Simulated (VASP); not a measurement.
# AgI: electron bands, by element

AgI (space group F4̄3m, No. 216), a = 6.473 Å. An HSE06 calculation by VASP (a plane-wave cutoff of 350 eV and 4 × 4 × 4 k-points). The size of the dots shows how much of each state lies on each element, as shares of the weight projected on atoms.

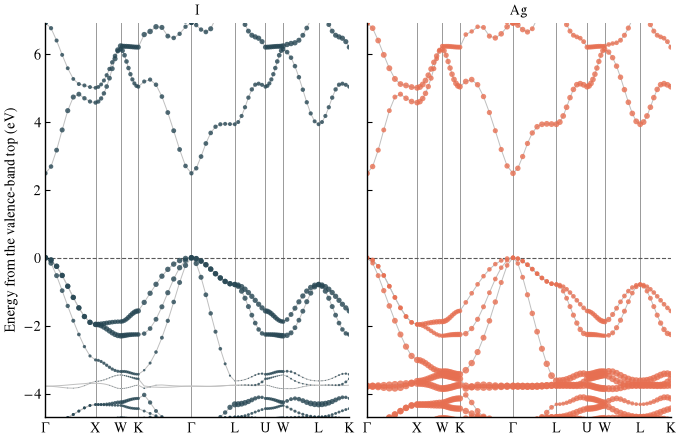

At the valence-band top, at Γ, 59 % of the weight lies on I and 41 % on Ag. At the conduction-band bottom, at Γ, 63 % of the weight lies on Ag and 37 % on I. Both band edges lie at Γ on this path. The smallest gap on the path, 2.49 eV, is a vertical one to within 0.01 eV. Spin–orbit coupling is left out; with I in the crystal it would split and shift some of these bands, gaps included.

Measured cost: 10 min on 4 MPI ranks of AMD EPYC 7R43 (Zen 3), shared host (VASP, SCF and bands, HSE06, AgI, 2 atoms, k-mesh 4×4×4, cutoff 350 eV).
